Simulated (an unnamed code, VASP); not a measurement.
# Cross-check of AlAs between VASP and the unnamed code

Aim: how closely do two programs agree when they are given the same cell, functional and k mesh?

Calculated with the unnamed code; plane waves, with VASP 6.6.1 beside it; single point at LDA and dielectric response at LDA.

## (1) Set-up

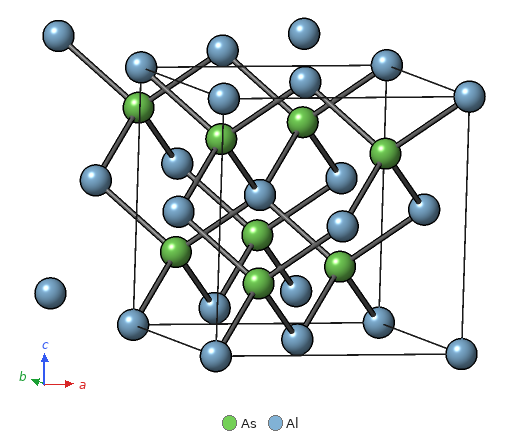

The cell as given, slightly off an axis (arsenic green, aluminium light blue). 1×2×1 cells are drawn. This picture shows the conventional cell, with its axes. Bonds to atoms that aren't drawn are left out. Some periodic images of atoms are drawn too.

## (2) VASP: single point, LDA

A single point gives forces, pressure and levels at one fixed geometry, so differences don't come from the geometry; what else differs is listed under the comparison.

Lines of VASP's logs that name or quote its potential files are left out.

INCAR

```
SYSTEM = AlAs
PREC = Accurate
ENCUT = 400
EDIFF = 1E-07
NELM = 100
ISMEAR = 0
SIGMA = 0.01
LREAL = .FALSE.
ALGO = Normal
GGA = CA
NBANDS = 10
LORBIT = 11
LWAVE = .FALSE.
LCHARG = .FALSE.
KPAR = 4
```

POSCAR

```
AlAs
1.0
    0.0000000000      2.8304000000      2.8304000000
    2.8304000000      0.0000000000      2.8304000000
    2.8304000000      2.8304000000      0.0000000000
As Al
1 1
Direct
    0.7500000000      0.7500000000      0.7500000000
    0.0000000000      0.0000000000      0.0000000000
```

KPOINTS

```
Automatic mesh
0
Gamma
9 9 9
0 0 0
```

PAW data sets: As and Al (PBE family, release 64).

The run is started by

```
> mpirun -np 4 vasp_std
```

Numbers of over 12 decimals in the logs are rounded to 6 here.

What it wrote:

```text
[banner, memory and clock lines left out]
running    4 mpi-ranks, on    1 nodes
 distrk:  each k-point on    1 cores,    4 groups
 distr:  one band on    1 cores,    1 groups

 POSCAR found type information on POSCAR AsAl
 POSCAR found :  2 types and       2 ions
|                                                                             |
|               ----> ADVICE to this user running VASP <----                  |
|                                                                             |
|     You enforced a specific xc type in the INCAR file but a different       |
|     [... a line on the potential file left out ...]
|     I HOPE YOU KNOW WHAT YOU ARE DOING!                                     |
|                                                                             |

 LDA part: xc-table for (Slater(with rela. corr.)+CA(PZ))
 , standard interpolation
 POSCAR, INCAR and KPOINTS ok, starting setup
 FFT: planning ... GRIDC
 FFT: planning ... GRID_SOFT
 FFT: planning ... GRID
 WAVECAR not read
 entering main loop
       N       E                     dE             d eps       ncg     rms          rms(c)
DAV:   1     0.924260701519E+01    0.92426E+01   -0.26115E+03   716   0.477E+02
DAV:   2    -0.101202907692E+02   -0.19363E+02   -0.18358E+02   952   0.794E+01
DAV:   3    -0.108349008429E+02   -0.71461E+00   -0.71367E+00   852   0.160E+01
DAV:   4    -0.108402935954E+02   -0.53928E-02   -0.53924E-02   824   0.170E+00
DAV:   5    -0.108403893307E+02   -0.95735E-04   -0.95735E-04   848   0.214E-01    0.316E+00
DAV:   6    -0.105708101492E+02    0.26958E+00   -0.45754E-01   766   0.260E+00    0.178E+00
DAV:   7    -0.105128524960E+02    0.57958E-01   -0.19760E-01   804   0.182E+00    0.659E-01
DAV:   8    -0.105093022574E+02    0.35502E-02   -0.13631E-02   756   0.574E-01    0.811E-02
DAV:   9    -0.105092595125E+02    0.42745E-04   -0.74497E-04   778   0.147E-01    0.397E-02
DAV:  10    -0.105092720914E+02   -0.12579E-04   -0.34931E-05   790   0.330E-02    0.100E-02
DAV:  11    -0.105092732858E+02   -0.11943E-05   -0.29404E-06   852   0.942E-03    0.580E-03
DAV:  12    -0.105092729650E+02    0.32083E-06   -0.14059E-06   768   0.484E-03    0.980E-04
DAV:  13    -0.105092729694E+02   -0.44604E-08   -0.39218E-08   424   0.136E-03
   1 F= -.10509273E+02 E0= -.10509273E+02  d E =-.100453E-52
```

Hardware: 4 MPI ranks of Intel Xeon Platinum 8259CL at 2.50GHz (Skylake/Cascade Lake), shared host.

Parts of OUTCAR (step 2):

```text
ion  position               nearest neighbor table
   1  0.750  0.750  0.750-   2 2.45   2 2.45   2 2.45   2 2.45
   2  0.000  0.000  0.000-   1 2.45   1 2.45   1 2.45   1 2.45

  LATTYP: Found a face centered cubic cell.
 ALAT       =     5.6608000000

 Subroutine GETGRP returns: Found 24 space group operations
 (whereof 24 operations were pure point group operations)

The static configuration has the point symmetry T_d .

 Found     35 irreducible k-points:

   k-points           NKPTS =     35   k-points in BZ     NKDIM =     35   number of bands    NBANDS=     10

   dimension x,y,z NGX =    28 NGY =   28 NGZ =   28
   dimension x,y,z NGXF=    56 NGYF=   56 NGZF=   56

   ENCUT  =  400.0 eV  29.40 Ry    5.42 a.u.   6.53  6.53  6.53*2*pi/ulx,y,z

   NELECT =       8.0000    total number of electrons

 k-points in reciprocal lattice and weights: Automatic mesh
   0.00000000  0.00000000  0.00000000       0.001
   0.11111111  0.00000000  0.00000000       0.011
   0.22222222  0.00000000  0.00000000       0.011
   0.33333333  0.00000000  0.00000000       0.011
   0.44444444  0.00000000  0.00000000       0.011
   0.11111111  0.11111111  0.00000000       0.008
   0.22222222  0.11111111  0.00000000       0.033
   0.33333333  0.11111111  0.00000000       0.033
   0.44444444  0.11111111  0.00000000       0.033
[...]
-0.33333333  0.44444444  0.11111111       0.033
  -0.33333333  0.44444444  0.22222222       0.033

 average (electrostatic) potential at core
       1 -49.3172       2 -75.7055

 E-fermi :   3.7736

 k-point     1 :       0.0000    0.0000    0.0000
  band No.  band energies     occupation
      1      -8.2297      2.00000
      2       3.6680      2.00000
      3       3.6680      2.00000
      4       3.6680      2.00000
      5       5.5657      0.00000
      6       7.9165      0.00000
      7       7.9165      0.00000
      8       7.9165      0.00000
      9      12.2975      0.00000
    ...

 k-point     2 :       0.1111    0.0000    0.0000
  band No.  band energies     occupation
      1      -8.1086      2.00000
      2       2.4341      2.00000
      3       3.5370      2.00000
      4       3.5370      2.00000
      5       6.2902      0.00000
      6       8.1473      0.00000
      7       8.1473      0.00000
      8       8.1778      0.00000
      9      12.1593      0.00000
    ...

 k-point     3 :       0.2222    0.0000    0.0000
  band No.  band energies     occupation
      1      -7.7657      2.00000
      2       0.6649      2.00000
      3       3.2584      2.00000
      4       3.2584      2.00000
      5       6.2600      0.00000
      6       8.5041      0.00000
      7       8.5041      0.00000
      8       9.5841      0.00000
      9      11.8600      0.00000
    ...

  Total       -0.1774924     -0.1774924     -0.1774924      0.0000000      0.0000000     -0.0000000
  in kB       -6.2707115     -6.2707115     -6.2707115      0.0000000      0.0000000     -0.0000000
  external PRESSURE =      -6.2707115 kB  Pullay stress =       0.0000000 kB

  energy-cutoff  :      400.00
  volume of cell :       45.35
      direct lattice vectors                 reciprocal lattice vectors
     0.000000000  2.830400000  2.830400000    -0.176653477  0.176653477  0.176653477
     2.830400000  0.000000000  2.830400000     0.176653477 -0.176653477  0.176653477
     2.830400000  2.830400000  0.000000000     0.176653477  0.176653477 -0.176653477

 POSITION                                       TOTAL-FORCE (eV/Angst)
 -----------------------------------------------------------------------------------
      4.24560      4.24560      4.24560        -0.000000     -0.000000     -0.000000
      0.00000      0.00000      0.00000         0.000000      0.000000      0.000000
 -----------------------------------------------------------------------------------
    total drift:                               -0.000000     -0.000000     -0.000000

  FREE ENERGIE OF THE ION-ELECTRON SYSTEM (eV)
  ---------------------------------------------------
  free  energy   TOTEN  =       -10.5092729694 eV

  energy  without entropy=      -10.5092729694  energy(sigma->0) =      -10.50927297

 total charge
# of ion       s       p       d       tot
------------------------------------------
    1        1.205   1.687   0.024   2.916
    2        0.399   0.369   0.000   0.768
--------------------------------------------------
tot          1.604   2.056   0.024   3.685

[... 3 further parts left out ...]
```

The run ends at a pressure of -0.63 GPa.

## (3) the unnamed code: single point, LDA

The unnamed code runs on its default PAW (the set named soft_2) files.

The same cell, functional (in two slightly different forms), mesh and smearing now go to the unnamed code, which takes its cutoff from its data sets.

input.yaml

```yaml
crystal:
  lattice:
    - [0.0, 2.8304, 2.8304]
    - [2.8304, 0.0, 2.8304]
    - [2.8304, 2.8304, 0.0]
  atoms:
    - { symbol: As, position: [0.75, 0.75, 0.75] }
    - { symbol: Al, position: [0.0, 0.0, 0.0] }
hamiltonian:
  xc: lda
  pseudopotentials: { kind: paw }
kpoints:
  mp_grid: { grid: [9, 9, 9] }
scf:
  occupations: { method: gaussian, width: 0.01 }
  n_extra_bands: 4
output:
  forces: true
  stress: true
  eigenvalues: true
  write_density: true
  write_potential: true
  elf: true
  volumetric_format: npy
```

The run is started by

```
> dft run input.yaml --threads 2 --pin off --max-ram 4608MiB --backend cpu --events-out ev --progress --plain --runs-dir out
```

What it wrote:

```text
scf.n_extra_bands = 4 over 9 filled bands (N_el = 18.0): the run solves 13 bands
Engine: dft, aarch64-unknown-linux-gnu
Pseudopotentials: kind: paw
Pseudopotential: As, paw, valence charge 15, recommended cutoff 420 eV (normal), As.paw
Pseudopotential: Al, paw, valence charge 3, recommended cutoff 420 eV (normal), Al.paw
Functional definition: SPW92
  exchange = slater_x
  correlation = pw_c
Crystal: 2 atoms, lattice volume = 45.350 Å³
Basis set: ecut = 420 eV, 893 PW (Γ)
Bands: 13, of which v1, the nominal top of the filled ones, is band 9 counted from 1 (8 counted from 0)
Symmetry: 24 space group operations
Space group: F-43m (ITA 216), of the structure as read, at distance tolerance 3.6e-5 Å
k-points: 35 of 729 (time reversal used)
Non-local potential: As, projectors of the file, l = 0: 2, l = 1: 2, l = 2: 3, l = 3: 1
Non-local potential: Al, projectors of the file, l = 0: 2, l = 1: 2, l = 2: 1
PAW form: soft (Blöchl's): semilocal exchange-correlation on the pseudo side does not see the compensation charge
PAW frozen core: As, regenerated for the run's functional, and the local potential with it (the file was generated under x = pbe(κ = 0.804, μ = 0.219515), c = pbe(β = 0.066725))
PAW frozen core: Al, regenerated for the run's functional, and the local potential with it (the file was generated under x = pbe(κ = 0.804, μ = 0.219515), c = pbe(β = 0.066725))
PAW one-centre angular grid: As, 590 points (default); XC on 64 Gauss nodes
PAW one-centre angular grid: Al, 110 points (default); XC on 64 Gauss nodes
Initial density: superposition of atomic densities (neutral atoms: chi_scale 0, normalization atom), corrected by the library's trained network
Initial wavefunctions: pseudopotential atomic-orbital guess
Functional: x = slater, c = lda
SCF iter   1: F=—  HF=-5287.489203 eV  |F-HF|=—  |Δ(HF+E_count)|=         —  Δρ=4.03e-3  dr2=4.09e-3  ethr=1.77e-3  ⟨swp⟩=6.0  Hψ=2858  notcnv=0
preconditioner: auto → none  [insulator: Δε(μ)=1.409 eV  Ē_g=9.854 eV  σ=0.010 eV  W_gap=1.00  n_scr=14 (ndim 8)  ℏωp=15.6 eV  f_vac=0.006  D(μ)=0.00/eV (n_scr^D=0)  ε∞_Penn≈3.5]
SCF iter   2: F=—  HF=-5287.488239 eV  |F-HF|=—  |Δ(HF+E_count)|=   9.64e-4  Δρ=2.01e-3  dr2=8.72e-4  ethr=2.27e-5  ⟨swp⟩=2.3  Hψ=919  notcnv=0
SCF iter   3: F=—  HF=-5287.488133 eV  |F-HF|=—  |Δ(HF+E_count)|=   1.06e-4  Δρ=2.02e-4  dr2=2.61e-5  ethr=4.85e-6  ⟨swp⟩=1.6  Hψ=481  notcnv=0
SCF iter   4: F=—  HF=-5287.488128 eV  |F-HF|=—  |Δ(HF+E_count)|=   5.41e-6  Δρ=2.66e-5  dr2=2.95e-7  ethr=1.45e-7  ⟨swp⟩=2.0  Hψ=564  notcnv=0
SCF iter   5: F=—  HF=-5287.488128 eV  |F-HF|=—  |Δ(HF+E_count)|=   8.18e-8  Δρ=8.43e-6  dr2=3.93e-8  ethr=1.64e-9  ⟨swp⟩=2.0  Hψ=770  notcnv=0
SCF iter   6: F=-5287.488128 eV  HF=-5287.488128 eV  |F-HF|=3.69e-9  |Δ(HF+E_count)|=   6.04e-8  Δρ=2.69e-6  dr2=2.74e-9  ethr=2.19e-10  ⟨swp⟩=7.0  Hψ=2481  notcnv=0
SCF 1 converged in 6 iterations: F = -5287.488128 eV  dr2 = 2.74e-9
  greatest PAW one-centre occupation: 0.999 electrons in one spin orbital (limit 2), on the As atom at site 0 (counted from 0), in its partial waves of l = 2
SCF converged after 6 iterations
Free energy (F): -5287.488128 eV
Harris-Foulkes:  -5287.488128 eV  (|F-HF|=3.69e-9)
Internal energy: -5287.488128 eV  (E = F + TS)
E sigma→0 (E₀):  -5287.488128 eV
Fermi energy:    6.830263 eV
--- Per-component energies (eV) ---
  E_band       = -272.490275
  E_kinetic    = 127.306513
  E_local      = -2122.468268  (includes V_loc(G=0)·N_el)
  E_nonlocal   = -654.136014
  E_hartree    = 1131.857086
  E_xc         = -118.391348
  E_vxc        = -109.048721  (∫ρ·V_xc dr)
  E_paw        = -2197.450990  (= ΣΔE_a)
  E_vpaw       = 222.140337  (= ΣTr[D̂ρ^β])
  E_aug_tail   = 0.000005  (compensation charges beyond the density's cutoff)
  E_ewald      = -1456.336059
  E_core_change = 2.130947  (= ΣΔE_core)
  E_smearing   = -0.000000  (= −TS)
  E_closure    = 0.000000  (closes the sum)
  Σ components = -5287.488128   (vs F -5287.488128, Δ=0.00e0)
--- Forces (eV/Å), atoms counted from 1 ---
  atom   1  As     0.00000000    -0.00000000     0.00000000
  atom   2  Al    -0.00000000     0.00000000    -0.00000000
  max |Σ_I F_I| component: 1.91e-16 eV/Å
--- Stress (GPa, compression-positive) ---
       -1.227921       0.000000      -0.000000
        0.000000      -1.227921       0.000000
        0.000000       0.000000      -1.227921
  P = ⅓ Tr σ = -1.2279 GPa (-12.279 kbar)
--- Band table (eV; the first three rows and the last of 35) ---
  k-point 0: bands = [... 5 lower, -5.7892, 6.1204, 6.1204, 6.1204, 7.9694, 10.3879, 10.3879, 10.3879]
  k-point 1: bands = [... 5 lower, -5.6688, 4.8833, 5.9909, 5.9909, 8.7099, 10.6168, 10.6168, 10.6370]
  k-point 2: bands = [... 5 lower, -5.3286, 3.1210, 5.7151, 5.7151, 8.6987, 10.9714, 10.9714, 12.0228]
  k-point 34: bands = [... 5 lower, -3.8663, 1.0448, 2.8845, 3.5543, 10.1627, 11.2671, 11.5079, 13.2343]
```

Run time: 1.5 s. Hardware: 2 threads of Arm Neoverse V1, shared host; peak memory 0.3 GiB.

The run ends at a pressure of -1.23 GPa.

## (4) Differences

Known differences besides the PAW data sets themselves: the two LDA forms differ slightly; the data sets hold 18 valence electrons in the unnamed code (default PAW (the set named soft_2) files) and 8 in VASP; the cutoff is 420 eV in the unnamed code and 400 eV in VASP; the unnamed code makes its cores anew for this functional, VASP keeps those of its PBE data sets. Total energies have different zeros and are not compared.

Compared:

```csv
quantity,unnamed code,VASP,difference
pressure (GPa),-1.23,-0.63,-0.60
gap on the k mesh (eV),1.420,1.401,+0.018
```

## (5) Looking for the cause

An all-electron run, which needs no data sets, serves as referee.

```
                              run  difference in gap on the k mesh (eV)
                         as above                                 0.018
The unnamed code's all-electron LAPW method                                 0.017
```

The further unnamed-code run took 9.6 s on 2 threads of Arm Neoverse V1, shared host.

## (6) VASP: dielectric response, LDA

The response to a field tests empty states and converges slowly with the mesh.

INCAR

```
SYSTEM = AlAs
PREC = Accurate
ENCUT = 400
EDIFF = 1E-08
NELM = 100
ISMEAR = 0
SIGMA = 0.01
LREAL = .FALSE.
ALGO = Normal
GGA = CA
NBANDS = 10
LWAVE = .FALSE.
LCHARG = .FALSE.
KPAR = 4
LEPSILON = .TRUE.
```

POSCAR is that of step 2.

KPOINTS

```
Automatic mesh
0
Gamma
16 16 16
0 0 0
```

The run is started by

```
> mpirun -np 4 vasp_std
```

What it wrote:

```text
[banner, memory and clock lines left out]
running    4 mpi-ranks, on    1 nodes
[...]
[... a notice as in an earlier step ...]

 LDA part: xc-table for (Slater(with rela. corr.)+CA(PZ))
 , standard interpolation
 POSCAR, INCAR and KPOINTS ok, starting setup
[...]
entering main loop
       N       E                     dE             d eps       ncg     rms          rms(c)
DAV:   1     0.936822322182E+01    0.93682E+01   -0.25718E+03  2980   0.474E+02
DAV:   2    -0.100850025482E+02   -0.19453E+02   -0.18594E+02  3800   0.812E+01
DAV:   3    -0.108352602673E+02   -0.75026E+00   -0.74916E+00  3606   0.165E+01
DAV:   4    -0.108406615214E+02   -0.54013E-02   -0.54009E-02  3432   0.164E+00
[...]
DAV:  11    -0.105100190692E+02   -0.11144E-05   -0.28160E-06  3498   0.925E-03    0.569E-03
DAV:  12    -0.105100187574E+02    0.31184E-06   -0.13724E-06  3146   0.479E-03    0.100E-03
DAV:  13    -0.105100187615E+02   -0.41832E-08   -0.40600E-08  3350   0.135E-03
   1 F= -.10510019E+02 E0= -.10510019E+02  d E =-.311492E-31
[...]
RMM:  10    -0.115035398596E+01   -0.10355E-05    0.98263E-08 19007   0.693E-05    0.140E-05
RMM:  11    -0.115035354522E+01    0.44074E-06    0.44688E-09 12275   0.400E-05    0.272E-06
 change of polarisation eV/A/(eV/A) component  2 :     0.377     2.136     0.376
 dielectric tensor                  component  2 :     1.503     9.525     1.500
 Linear response to external field, progress :
  Direction:   3
       N       E                     dE             d eps       ncg     rms          rms(c)
RMM:   1    -0.113411356498E+01   -0.11341E+01   -0.48394E+00 28543   0.322E+00
RMM:   2    -0.116131057972E+01   -0.27197E-01   -0.12409E-02 20309   0.571E-01    0.147E+00
RMM:   3    -0.110646889961E+01    0.54842E-01   -0.36317E-02 20284   0.830E-01    0.812E-01
RMM:   4    -0.113725862892E+01   -0.30790E-01   -0.36540E-02 20376   0.870E-01    0.144E-01
[...]
RMM:   9    -0.115035319938E+01   -0.15963E-05   -0.17449E-08 21866   0.364E-04    0.384E-05
RMM:  10    -0.115035354186E+01   -0.34248E-06   -0.10386E-07 18964   0.694E-05    0.140E-05
RMM:  11    -0.115035365943E+01   -0.11757E-06   -0.86577E-08 12231   0.400E-05    0.273E-06
 change of polarisation eV/A/(eV/A) component  3 :     0.328     0.518     2.136
 dielectric tensor                  component  3 :     1.309     2.066     9.525
 Born effective charges drift removed
```

Parts of OUTCAR (step 6):

```text
  Total       -0.1767310     -0.1767310     -0.1767310      0.0000000      0.0000000     -0.0000000
  in kB       -6.2438112     -6.2438112     -6.2438112      0.0000000      0.0000000     -0.0000000
  external PRESSURE =      -6.2438112 kB  Pullay stress =       0.0000000 kB

 MACROSCOPIC STATIC DIELECTRIC TENSOR (including local field effects in DFT)
 ------------------------------------------------------
           9.524570    -0.000000     0.000000
          -0.000000     9.524570    -0.000000
           0.000000    -0.000000     9.524570
 ------------------------------------------------------

[... 2 parts as in an earlier step ...]

[... 1 further part left out ...]
```

## (7) the unnamed code: dielectric response, LDA

The same cell, functional (in two slightly different forms) and mesh now go to the unnamed code, which takes its cutoff from its data sets.

input.yaml, the sections that differ from step 3:

```yaml
kpoints:
  mp_grid: { grid: [16, 16, 16] }
scf:
  occupations: { method: fixed }
dielectric:
  method: response
# crystal, hamiltonian: as in step 3
# output: removed
```

The run is started by

```
> dft run input.yaml --threads 2 --pin off --max-ram 4608MiB --backend cpu --events-out ev --progress --plain --runs-dir out
```

What it wrote:

```text
[...]
Crystal: 2 atoms, lattice volume = 45.350 Å³
Basis set: ecut = 420 eV, 893 PW (Γ), exchange–correlation on 54×54×54 points (8 copies of the dense FFT grid, shifted against one another)
Bands: 13, of which v1, the nominal top of the filled ones, is band 9 counted from 1 (8 counted from 0)
[... 1 set-up line as in the run before ...]
k-points: 621 of 4096 (irreducible under 4 space group operations, time reversal used)
[...]
site 0:
        -2.16066   -0.00000    0.00000
         0.00000   -2.16066    0.00000
         0.00000    0.00000   -2.16066
    site 1:
         2.16066    0.00000   -0.00000
        -0.00000    2.16066   -0.00000
        -0.00000   -0.00000    2.16066
  Z* charge neutrality: 1.918e-4 e pre-enforcement
  solved inside a basis spanned on kpoints, on 16×16×16 k-points, its susceptibility summed on 20×20×20: ε∞ is read to err by 2.7e-2, Z* by 1.6e-2 e (field_mesh: kpoints solves on kpoints); Z* is corrected for what the basis lacks
[key lines of the parts left out:]
SCF converged after 8 iterations
Free energy (F): -5287.488880 eV
Fermi energy:    6.119765 eV
```

It took 2 min on 2 threads; peak memory 1.3 GiB; 3.9 min of CPU time.

## (8) Differences

What differs besides the data sets and the points named for the pairs above, as far as they apply: VASP's response is taken on the typed mesh, the unnamed code refines its own for the field response alone. Total energies have different zeros and are not compared.

Compared:

| quantity | unnamed code | VASP | difference |
| --- | --- | --- | --- |
| ε∞ xx | 9.55 | 9.52 | +0.22 % |
| ε∞ yy | 9.55 | 9.52 | +0.22 % |
| ε∞ zz | 9.55 | 9.52 | +0.22 % |
| Born charge of As1 (mean of the diagonal) (e) | -2.16 | -2.14 | -0.02 |
| Born charge of Al2 (mean of the diagonal) (e) | 2.16 | 2.14 | +0.02 |

## (9) Summary of results

```yaml
difference_in_gap_on_the_k_mesh_single_point_lda: 0.018 eV
difference_in_pressure_single_point_lda: -0.60 GPa
difference_in_eps_infinity_xx_dielectric_response_lda: 0.22 %
```

In words: The difference in pressure is -0.60 GPa (single point, LDA), within the 1 GPa picked in this series as the mark of a large difference. For single point, LDA: no further run halves the difference in gap on the k mesh; only the unnamed code's side was varied. The all-electron run, which needs no data set, lies 0.017 eV from VASP and 0.0014 eV from the unnamed code's PAW result, so it sides with the unnamed code. Differences of this kind measure data sets and numerical settings, not the functional's error against experiment.

[Lines on the potential files, build, host, timing and source positions are cut from VASP's logs without a mark.]

[Logs are printed without paths, hosts, clocks, repeated set-up lines and the standing remarks that a program may print on its own settings, such as how far it seeks lower states.]

[Hosts, paths, dates, database ids (printed as entryN), source tags and the programs' standing remarks are cut or masked in the printed files.]
